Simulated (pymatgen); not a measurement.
# CrI₂: X-ray and neutron lines compared

CrI₂ (space group P6₃mc, No. 186); a = 4.101 Å and c = 14.380 Å (computed by DFT). The two patterns below are simulations from the same structure, for Cu Kα₁ radiation (1.5406 Å) and neutrons of 1.225 Å (without magnetic scattering). The axis Q = 4π sin θ/λ doesn’t depend on the wavelength, so lines of the same planes stand at the same place.

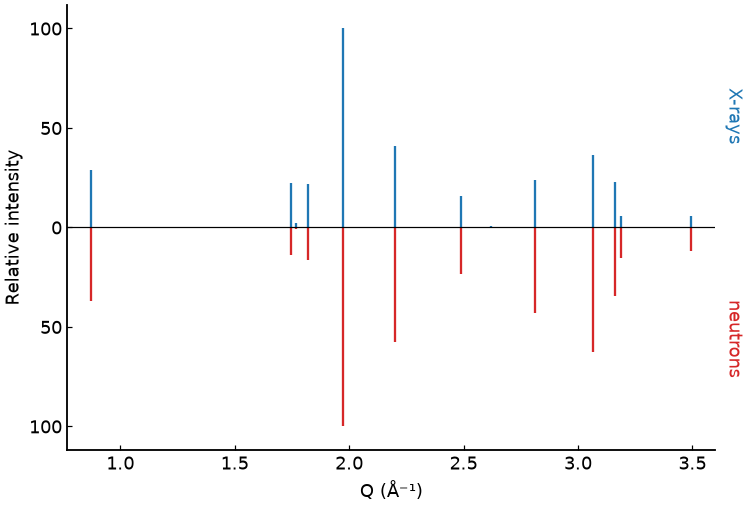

(102), at d = 3.184 Å, is the strongest line with both in the range shown. (110) goes from 36 % with X-rays to 62 % with neutrons. X-rays scatter from electrons, so I with 53 of them outweighs Cr with 24, and the atoms' scattering falls off towards high Q. Neutrons scatter from nuclei, without such a fall-off, and with scattering lengths that have nothing to do with the number of electrons: 5.3 fm for I and 3.6 fm for Cr. The X-ray pattern was computed with B factors of 0.4 to 0.6 Å², the neutron pattern with B factors of 1.1 to 1.2 Å². Both patterns are scaled to their strongest line in the range shown; lines under about 0.5 % are missing. The run says nothing on whether this crystal structure is the stable one.

Run times and hardware (pymatgen, CrI2), all on 1 thread of Arm Neoverse N1, shared host:

| run | wall time |
| --- | --- |
| X-ray powder pattern | 2.8 s |
| neutron powder pattern | 2.8 s |
